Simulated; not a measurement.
Molecular dynamics of C2H5ClOSi (part 1 of 2)

System: C2H5ClOSi.
Method: RKS r2SCAN-d3bjatm/6-31G*.

The geometry comes from this level: PBE0-D4/def2-TZVP. Figures and captions count atoms from 1; the log counts them from 0 in places.

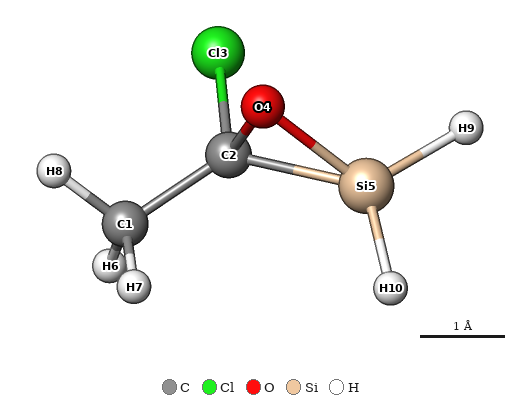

The input geometry (ball-and-stick view, seen at a tilt; atoms are numbered from 1 in the order of the input). Bond lengths as drawn: C–C 1.50 Å, C–Cl 1.78 Å, C–H 1.09 Å, C–O 1.44 Å, C–Si 1.82 Å, H–Si 1.48 Å and O–Si 1.68 Å.

Input:
```yaml
crystal:
  periodic: [false, false, false]
  atoms:
    - {symbol: C, position_ang: [-0.995193, -0.993747, 0.067052]}
    - {symbol: C, position_ang: [0.253370, -0.215692, 0.334648]}
    - {symbol: Cl, position_ang: [1.018362, -0.726127, 1.863298]}
    - {symbol: O, position_ang: [1.190439, -0.203105, -0.754588]}
    - {symbol: Si, position_ang: [0.768961, 1.373436, -0.376516]}
    - {symbol: H, position_ang: [-1.707450, -0.865288, 0.882195]}
    - {symbol: H, position_ang: [-1.454128, -0.654877, -0.863878]}
    - {symbol: H, position_ang: [-0.755350, -2.056533, -0.027264]}
    - {symbol: H, position_ang: [1.797890, 2.207578, 0.274430]}
    - {symbol: H, position_ang: [-0.033702, 2.083055, -1.396478]}
basis:
  gaussian: {orbitals: "6-31G*"}
hamiltonian: {xc: {name: r2SCAN}, dispersion: d3bjatm}
md: {timestep: 0.5 fs, n_steps: 30, ensemble: nvt_nose_hoover, temperature: 700, initial_velocities: maxwell_boltzmann, seed: 591}
```

Hardware: 4 threads of Arm Neoverse V1, 23 GiB of memory available, shared host.

Launched with:
```bash
dft run in.yaml --threads 4 --pin off --events-out ev --progress --plain --max-ram 10444MiB
```

What the program printed:
```
Functional definition: r2SCAN
  name "r2SCAN"
  cite "Furness, Kaplan, Ning, Perdew & Sun, J. Phys. Chem. Lett. 11, 8208 (2020) doi:10.1021/acs.jpclett.0c02405"
  cite "Furness, Kaplan, Ning, Perdew & Sun, J. Phys. Chem. Lett. 11, 9248 (2020) doi:10.1021/acs.jpclett.0c03077"
  parent r2scan
  parameter k0 = 0.174
  parameter k1 = 0.065
  parameter a1 = 4.9479
  exchange = r2scan_x(k0 = k0, k1 = k1, a1 = a1)
  correlation = r2scan_c
1118 factors; their error is unknown
mean field evaluation 1: about -24590.9202 eV, gradient 5.6e1 eV
mean field evaluation 2: about -24561.4774 eV, gradient 1.3e2 eV
mean field evaluation 4: about -24597.3854 eV, gradient 8.2e0 eV
mean field evaluation 8: about -24597.5224 eV, gradient 2.4e-1 eV
mean field evaluation 16: about -24597.4378 eV, gradient 2.3e-4 eV
mean field -24597.43783194 eV, -903.9391675815 hartree, gradient 1.8e-5 eV, S^2 0.000000; 0 other end points of the search recorded, 0 dependent functions left out
the calculation of the forces begins
reference -24597.43784136 eV, -903.9391679277 hartree; 28, 28 occupied and 65, 65 virtual orbitals, 1118 factors
md step     0: t =     0.00 fs  T =   700.0 K  F+E_penalty+E_count = -24597.50358666 eV  E_kin = 0.723856 eV  conserved = -24596.77973067 eV  (29 SCF iters)
these checks for a lower state are left out or cut short: starts, cluster_reference, orbital_swaps, neighbouring_geometries, increment
1118 factors; their error is unknown
mean field -24597.42421307 eV, -903.9386670972 hartree, gradient 1.6e-5 eV, S^2 0.000000; 0 other end points of the search recorded, 0 dependent functions left out
the calculation of the forces begins
reference -24597.42422249 eV, -903.9386674437 hartree; 28, 28 occupied and 65, 65 virtual orbitals, 1118 factors
md step     1: t =     0.50 fs  T =   687.1 K  F+E_penalty+E_count = -24597.48999089 eV  E_kin = 0.710554 eV  conserved = -24596.77943651 eV  (33 SCF iters)
[... from here on the SCF iterations and repeated set-up lines of each step are left out, up to the last step ...]
md step     2: t =     1.00 fs  T =   644.0 K  F+E_penalty+E_count = -24597.44463081 eV  E_kin = 0.665962 eV  conserved = -24596.77866960 eV  (32 SCF iters)
md step     3: t =     1.50 fs  T =   581.8 K  F+E_penalty+E_count = -24597.37932953 eV  E_kin = 0.601634 eV  conserved = -24596.77769973 eV  (33 SCF iters)
md step     4: t =     2.00 fs  T =   514.9 K  F+E_penalty+E_count = -24597.30922230 eV  E_kin = 0.532447 eV  conserved = -24596.77678727 eV  (32 SCF iters)
md step     5: t =     2.50 fs  T =   457.0 K  F+E_penalty+E_count = -24597.24866312 eV  E_kin = 0.472557 eV  conserved = -24596.77613154 eV  (33 SCF iters)
md step     6: t =     3.00 fs  T =   418.0 K  F+E_penalty+E_count = -24597.20805225 eV  E_kin = 0.432258 eV  conserved = -24596.77583957 eV  (31 SCF iters)
md step     7: t =     3.50 fs  T =   402.5 K  F+E_penalty+E_count = -24597.19208100 eV  E_kin = 0.416231 eV  conserved = -24596.77592321 eV  (33 SCF iters)
md step     8: t =     4.00 fs  T =   409.3 K  F+E_penalty+E_count = -24597.19949560 eV  E_kin = 0.423286 eV  conserved = -24596.77631866 eV  (33 SCF iters)
md step     9: t =     4.50 fs  T =   432.5 K  F+E_penalty+E_count = -24597.22406061 eV  E_kin = 0.447289 eV  conserved = -24596.77692646 eV  (33 SCF iters)
md step    10: t =     5.00 fs  T =   462.9 K  F+E_penalty+E_count = -24597.25613678 eV  E_kin = 0.478707 eV  conserved = -24596.77764294 eV  (33 SCF iters)
md step    11: t =     5.50 fs  T =   489.6 K  F+E_penalty+E_count = -24597.28441378 eV  E_kin = 0.506335 eV  conserved = -24596.77836118 eV  (32 SCF iters)
md step    12: t =     6.00 fs  T =   502.1 K  F+E_penalty+E_count = -24597.29775739 eV  E_kin = 0.519176 eV  conserved = -24596.77894513 eV  (33 SCF iters)
md step    13: t =     6.50 fs  T =   492.0 K  F+E_penalty+E_count = -24597.28751238 eV  E_kin = 0.508764 eV  conserved = -24596.77920045 eV  (31 SCF iters)
md step    14: t =     7.00 fs  T =   456.6 K  F+E_penalty+E_count = -24597.25056677 eV  E_kin = 0.472203 eV  conserved = -24596.77890694 eV  (31 SCF iters)
md step    15: t =     7.50 fs  T =   401.5 K  F+E_penalty+E_count = -24597.19253656 eV  E_kin = 0.415202 eV  conserved = -24596.77796832 eV  (32 SCF iters)
md step    16: t =     8.00 fs  T =   341.2 K  F+E_penalty+E_count = -24597.12876751 eV  E_kin = 0.352851 eV  conserved = -24596.77663692 eV  (33 SCF iters)
md step    17: t =     8.50 fs  T =   295.2 K  F+E_penalty+E_count = -24597.08003064 eV  E_kin = 0.305269 eV  conserved = -24596.77556426 eV  (32 SCF iters)
md step    18: t =     9.00 fs  T =   278.7 K  F+E_penalty+E_count = -24597.06267649 eV  E_kin = 0.288164 eV  conserved = -24596.77539828 eV  (31 SCF iters)
md step    19: t =     9.50 fs  T =   293.9 K  F+E_penalty+E_count = -24597.07919457 eV  E_kin = 0.303960 eV  conserved = -24596.77621252 eV  (33 SCF iters)
md step    20: t =    10.00 fs  T =   329.6 K  F+E_penalty+E_count = -24597.11715573 eV  E_kin = 0.340819 eV  conserved = -24596.77742344 eV  (33 SCF iters)
md step    21: t =    10.50 fs  T =   368.0 K  F+E_penalty+E_count = -24597.15765415 eV  E_kin = 0.380556 eV  conserved = -24596.77831709 eV  (33 SCF iters)
md step    22: t =    11.00 fs  T =   395.3 K  F+E_penalty+E_count = -24597.18595434 eV  E_kin = 0.408769 eV  conserved = -24596.77855834 eV  (33 SCF iters)
md step    23: t =    11.50 fs  T =   406.4 K  F+E_penalty+E_count = -24597.19693684 eV  E_kin = 0.420229 eV  conserved = -24596.77825177 eV  (33 SCF iters)
md step    24: t =    12.00 fs  T =   404.3 K  F+E_penalty+E_count = -24597.19402048 eV  E_kin = 0.418035 eV  conserved = -24596.77771100 eV  (33 SCF iters)
md step    25: t =    12.50 fs  T =   395.9 K  F+E_penalty+E_count = -24597.18467190 eV  E_kin = 0.409354 eV  conserved = -24596.77723106 eV  (33 SCF iters)
md step    26: t =    13.00 fs  T =   387.9 K  F+E_penalty+E_count = -24597.17593685 eV  E_kin = 0.401074 eV  conserved = -24596.77696930 eV  (32 SCF iters)
md step    27: t =    13.50 fs  T =   384.2 K  F+E_penalty+E_count = -24597.17189185 eV  E_kin = 0.397262 eV  conserved = -24596.77693567 eV  (33 SCF iters)
md step    28: t =    14.00 fs  T =   385.6 K  F+E_penalty+E_count = -24597.17329868 eV  E_kin = 0.398764 eV  conserved = -24596.77704770 eV  (33 SCF iters)
md step    29: t =    14.50 fs  T =   390.9 K  F+E_penalty+E_count = -24597.17869520 eV  E_kin = 0.404221 eV  conserved = -24596.77720641 eV  (32 SCF iters)
these checks for a lower state are left out or cut short: starts, cluster_reference, orbital_swaps, neighbouring_geometries, increment
1118 factors; their error is unknown
mean field -24597.12042020 eV, -903.9275029154 hartree, gradient 2.2e-5 eV, S^2 0.000000; 0 other end points of the search recorded, 0 dependent functions left out
the calculation of the forces begins
reference -24597.12042965 eV, -903.9275032627 hartree; 28, 28 occupied and 65, 65 virtual orbitals, 1118 factors
1118 factors; their error is unknown
mean field evaluation 256: about -24597.1204 eV, gradient 2.2e-5 eV
mean field -24597.12042020 eV, -903.9275029154 hartree, gradient 2.2e-5 eV, S^2 0.000000; 1 other end points of the search recorded, 0 dependent functions left out
the calculation of the forces begins
reference -24597.12042965 eV, -903.9275032627 hartree; 28, 28 occupied and 65, 65 virtual orbitals, 1118 factors
md step    30: t =    15.00 fs  T =   397.9 K  F+E_penalty+E_count = -24597.18581854 eV  E_kin = 0.411433 eV  conserved = -24596.77734899 eV  (51 SCF iters)
```

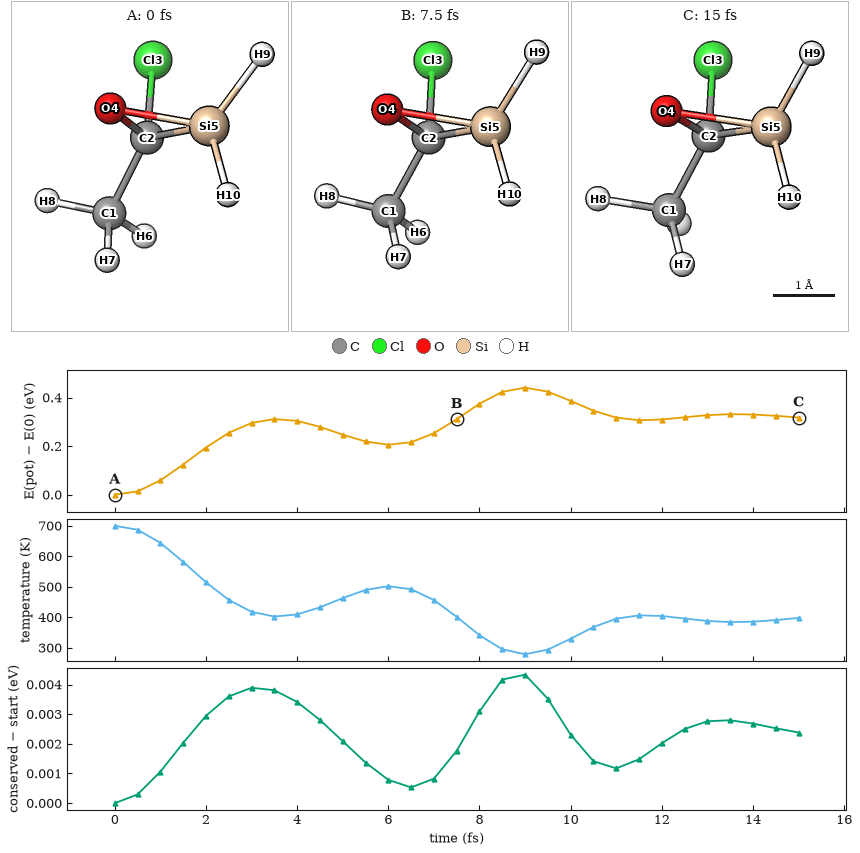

Frames of the molecular dynamics (ball-and-stick, seen at a tilt) above the curves, on which the letters mark them. The trajectory kept here has 31 frames over 15 fs. The temperature starts at 700 K, ranges from 279 to 700 K and averages 366 K over the second half. The potential energy ends 0.318 eV above its first value. The conserved quantity stays within 0.0043 eV. After an unweighted best fit of the last frame on the first, the root-mean-square displacement is 0.23 Å, and H6 has moved furthest (0.38 Å).

```
Total energy: -24597.18582799 eV, -903.9299066072 hartree
Atom 0 at    -0.940424    -0.976906     0.066137 Å, force    -0.513385    -2.290395    -1.424110 eV/Å
Atom 1 at     0.284884    -0.182677     0.345657 Å, force     0.228871    -0.558872    -0.319387 eV/Å
Atom 2 at     0.998497    -0.749604     1.912024 Å, force     0.409894     0.114946     0.006539 eV/Å
Atom 3 at     1.157713    -0.253309    -0.807840 Å, force    -0.332223     1.358611     0.945205 eV/Å
Atom 4 at     0.763547     1.417048    -0.394088 Å, force     0.416748    -1.072908    -0.912373 eV/Å
Atom 5 at    -1.518456    -1.309139     0.938420 Å, force     0.031506     0.535772     0.001583 eV/Å
Atom 6 at    -1.596311    -0.470348    -0.681348 Å, force     0.327436    -0.315484     0.461503 eV/Å
Atom 7 at    -0.572592    -1.989003    -0.431785 Å, force    -0.615036     1.926450     0.809875 eV/Å
Atom 8 at     1.948869     2.193971    -0.054936 Å, force     0.258831     0.271067     0.430543 eV/Å
Atom 9 at    -0.073456     2.101731    -1.400440 Å, force    -0.212642     0.030812     0.000621 eV/Å
Dipole moment:    -0.353308     0.452535    -0.170759 e Å
```

Trajectory as extended XYZ (Å, eV, eV/Å), 31 frames, from step=0 to step=30:
```
10
Properties=species:S:1:pos:R:3:forces:R:3 step=0 time_fs=0.0 energy=-24597.50359 temperature=700.0
C    -0.9952   -0.9937    0.0671   -0.1075  -0.0864  -0.0288
C     0.2534   -0.2157    0.3346   -0.2145   0.1148  -0.0704
Cl    1.0184   -0.7261    1.8633    0.2362  -0.1896   0.4943
O     1.1904   -0.2031   -0.7546    0.3057  -0.6715  -0.3708
Si    0.7690    1.3734   -0.3765   -0.0956   0.8298   0.0190
H    -1.7074   -0.8653    0.8822   -0.1028   0.0140   0.1042
H    -1.4541   -0.6549   -0.8639   -0.0486   0.0447  -0.1177
H    -0.7553   -2.0565   -0.0273    0.0287  -0.1411  -0.0204
H     1.7979    2.2076    0.2744    0.0375   0.0415   0.0465
H    -0.0337    2.0831   -1.3965   -0.0390   0.0438  -0.0560
10
Properties=species:S:1:pos:R:3:forces:R:3 step=1 time_fs=0.5 energy=-24597.48999 temperature=687.1
C    -0.9937   -0.9927    0.0701    0.2608  -0.6692  -0.5966
C     0.2532   -0.2133    0.3347   -0.1276   0.0555  -0.0571
Cl    1.0174   -0.7269    1.8646    0.2466  -0.1688   0.4811
O     1.1903   -0.2057   -0.7574    0.2000  -0.5518  -0.2612
Si    0.7681    1.3748   -0.3762   -0.0852   0.4915  -0.0382
H    -1.6994   -0.8708    0.8793   -0.3006  -0.0382   0.3560
H    -1.4524   -0.6380   -0.8611   -0.0084  -0.0550   0.0135
H    -0.7300   -2.0723   -0.0523   -0.2321   0.5852   0.1107
H     1.7967    2.2026    0.2478    0.2503   0.2023   0.2165
H    -0.0218    2.0810   -1.3900   -0.2038   0.1485  -0.2248
10
Properties=species:S:1:pos:R:3:forces:R:3 step=2 time_fs=1.0 energy=-24597.44463 temperature=644.0
C    -0.9923   -0.9919    0.0729    0.5986  -1.1148  -1.1503
C     0.2530   -0.2108    0.3347   -0.0405  -0.0099  -0.0435
Cl    1.0164   -0.7277    1.8659    0.2565  -0.1475   0.4673
O     1.1902   -0.2083   -0.7603    0.0942  -0.4300  -0.1509
Si    0.7672    1.3762   -0.3759   -0.0777   0.1551  -0.0875
H    -1.6920   -0.8764    0.8772   -0.4821  -0.0902   0.5862
H    -1.4508   -0.6213   -0.8584    0.0297  -0.1588   0.1417
H    -0.7051   -2.0866   -0.0771   -0.4760   1.1823   0.2524
H     1.7962    2.1981    0.2218    0.4641   0.3612   0.3775
H    -0.0104    2.0792   -1.3841   -0.3669   0.2526  -0.3930
10
Properties=species:S:1:pos:R:3:forces:R:3 step=3 time_fs=1.5 energy=-24597.37933 temperature=581.8
C    -0.9906   -0.9912    0.0756    0.8732  -1.4140  -1.6370
C     0.2528   -0.2084    0.3347    0.0458  -0.0794  -0.0287
Cl    1.0155   -0.7285    1.8673    0.2660  -0.1262   0.4529
O     1.1901   -0.2110   -0.7632   -0.0097  -0.3074  -0.0417
Si    0.7663    1.3777   -0.3757   -0.0669  -0.1588  -0.1300
H    -1.6858   -0.8823    0.8766   -0.6218  -0.1436   0.7654
H    -1.4490   -0.6050   -0.8553    0.0599  -0.2603   0.2562
H    -0.6814   -2.0982   -0.1013   -0.6905   1.6352   0.3921
H     1.7967    2.1945    0.1966    0.6632   0.5057   0.5201
H     0.0001    2.0781   -1.3791   -0.5192   0.3488  -0.5494
10
Properties=species:S:1:pos:R:3:forces:R:3 step=4 time_fs=2.0 energy=-24597.30922 temperature=514.9
C    -0.9888   -0.9909    0.0779    1.0594  -1.5793  -2.0128
C     0.2527   -0.2060    0.3347    0.1302  -0.1507  -0.0113
Cl    1.0146   -0.7293    1.8687    0.2752  -0.1049   0.4379
O     1.1899   -0.2138   -0.7661   -0.1101  -0.1855   0.0647
Si    0.7654    1.3791   -0.3754   -0.0453  -0.4280  -0.1684
H    -1.6811   -0.8884    0.8778   -0.6966  -0.1992   0.8669
H    -1.4471   -0.5893   -0.8516    0.0782  -0.3536   0.3486
H    -0.6594   -2.1058   -0.1245   -0.8697   1.9494   0.5211
H     1.7988    2.1921    0.1727    0.8299   0.6228   0.6353
H     0.0093    2.0778   -1.3754   -0.6512   0.4290  -0.6820
10
Properties=species:S:1:pos:R:3:forces:R:3 step=5 time_fs=2.5 energy=-24597.24866 temperature=457.0
C    -0.9868   -0.9908    0.0798    1.1432  -1.6315  -2.2488
C     0.2525   -0.2036    0.3348    0.2122  -0.2216   0.0094
Cl    1.0137   -0.7301    1.8701    0.2841  -0.0840   0.4221
O     1.1898   -0.2165   -0.7689   -0.2054  -0.0653   0.1668
Si    0.7645    1.3805   -0.3751   -0.0054  -0.6319  -0.2071
H    -1.6781   -0.8951    0.8810   -0.6919  -0.2563   0.8737
H    -1.4451   -0.5744   -0.8470    0.0817  -0.4336   0.4128
H    -0.6394   -2.1087   -0.1465   -1.0118   2.1387   0.6334
H     1.8029    2.1912    0.1503    0.9472   0.7003   0.7165
H     0.0170    2.0786   -1.3734   -0.7538   0.4853  -0.7788
10
Properties=species:S:1:pos:R:3:forces:R:3 step=6 time_fs=3.0 energy=-24597.20805 temperature=418.0
C    -0.9846   -0.9911    0.0813    1.1238  -1.5917  -2.3348
C     0.2524   -0.2012    0.3348    0.2910  -0.2901   0.0341
Cl    1.0128   -0.7309    1.8716    0.2927  -0.0635   0.4056
O     1.1897   -0.2193   -0.7718   -0.2946   0.0521   0.2636
Si    0.7636    1.3818   -0.3749    0.0588  -0.7546  -0.2517
H    -1.6767   -0.9023    0.8864   -0.6057  -0.3127   0.7830
H    -1.4428   -0.5606   -0.8415    0.0687  -0.4964   0.4453
H    -0.6219   -2.1065   -0.1670   -1.1163   2.2162   0.7252
H     1.8093    2.1920    0.1296    1.0017   0.7292   0.7601
H     0.0229    2.0805   -1.3732   -0.8200   0.5115  -0.8304
10
Properties=species:S:1:pos:R:3:forces:R:3 step=7 time_fs=3.5 energy=-24597.19208 temperature=402.5
C    -0.9821   -0.9917    0.0823    1.0122  -1.4756  -2.2783
C     0.2523   -0.1990    0.3348    0.3658  -0.3549   0.0630
Cl    1.0119   -0.7318    1.8731    0.3010  -0.0436   0.3883
O     1.1895   -0.2221   -0.7746   -0.3768   0.1660   0.3542
Si    0.7627    1.3831   -0.3747    0.1500  -0.7882  -0.3080
H    -1.6768   -0.9104    0.8936   -0.4491  -0.3646   0.6074
H    -1.4404   -0.5479   -0.8349    0.0388  -0.5390   0.4450
H    -0.6070   -2.0990   -0.1857   -1.1826   2.1901   0.7930
H     1.8181    2.1945    0.1108    0.9864   0.7057   0.7665
H     0.0269    2.0836   -1.3751   -0.8457   0.5040  -0.8310
10
Properties=species:S:1:pos:R:3:forces:R:3 step=8 time_fs=4.0 energy=-24597.19950 temperature=409.3
C    -0.9795   -0.9926    0.0829    0.8276  -1.2910  -2.0995
C     0.2523   -0.1967    0.3348    0.4358  -0.4149   0.0956
Cl    1.0111   -0.7326    1.8746    0.3090  -0.0243   0.3703
O     1.1892   -0.2249   -0.7774   -0.4515   0.2759   0.4383
Si    0.7618    1.3843   -0.3745    0.2671  -0.7344  -0.3809
H    -1.6779   -0.9192    0.9023   -0.2431  -0.4082   0.3709
H    -1.4378   -0.5366   -0.8272   -0.0077  -0.5594   0.4124
H    -0.5950   -2.0863   -0.2026   -1.2085   2.0622   0.8326
H     1.8293    2.1987    0.0937    0.9020   0.6319   0.7400
H     0.0288    2.0879   -1.3789   -0.8307   0.4622  -0.7798
10
Properties=species:S:1:pos:R:3:forces:R:3 step=9 time_fs=4.5 energy=-24597.22406 temperature=432.5
C    -0.9767   -0.9938    0.0830    0.5905  -1.0369  -1.8238
C     0.2525   -0.1946    0.3349    0.5000  -0.4700   0.1312
Cl    1.0103   -0.7334    1.8761    0.3167  -0.0057   0.3517
O     1.1889   -0.2276   -0.7801   -0.5185   0.3815   0.5157
Si    0.7610    1.3855   -0.3744    0.4048  -0.6039  -0.4729
H    -1.6796   -0.9291    0.9119   -0.0131  -0.4401   0.1031
H    -1.4353   -0.5266   -0.8185   -0.0694  -0.5569   0.3500
H    -0.5859   -2.0687   -0.2174   -1.1894   1.8273   0.8383
H     1.8426    2.2044    0.0785    0.7570   0.5153   0.6879
H     0.0287    2.0933   -1.3845   -0.7785   0.3894  -0.6811
```

Cost: the run behind this (10 atoms in its input) took 61 s of wall time on 4 threads of Arm Neoverse V1. The machine was shared with other jobs. The program was a development build.
